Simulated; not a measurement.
# How much light does one layer of MoSe₂ absorb?

A sheet of MoSe₂, a = 3.320 Å in the plane. Its cell was built from a single layer of MoTe₂, with all Te replaced by Se. The response was computed with r²SCAN, for independent particles, on a mesh of 30 × 30 × 1 k-points, with Gaussian lines of 0.08 eV full width, widened afterwards by a Gaussian of 0.20 eV. The curve is for a free sheet in a vacuum, with light falling on it at a right angle.

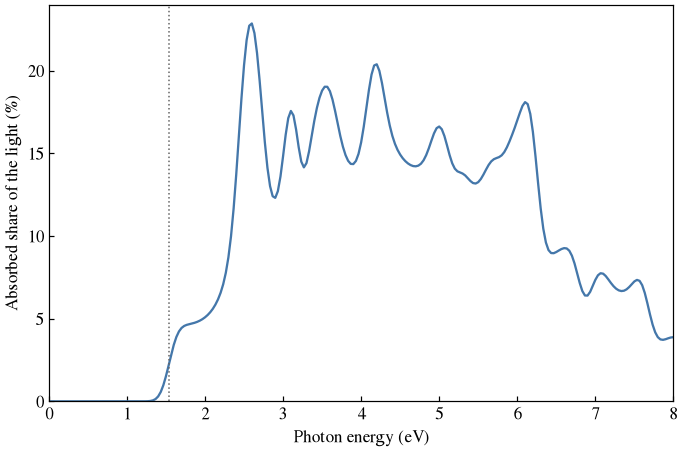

The dotted line marks the smallest vertical gap on the mesh, 1.54 eV. In the range drawn absorption is strongest at 2.6 eV, where the sheet takes up 22.9 % of the light.

The attraction between electron and hole, which binds excitons especially strongly in sheets, is left out. Local fields are left out too. r²SCAN as a rule gives too small a gap, which the missing attraction, strong in sheets, offsets in part.

Measured cost: 2.2 min on 4 threads of Intel Xeon Platinum 8259CL at 2.50GHz (Skylake/Cascade Lake), shared host (SCF and optical response, r2SCAN, MoSe2, 3 atoms, k-mesh 16×16×1, cutoff 500 eV, dense mesh 30×30×1).
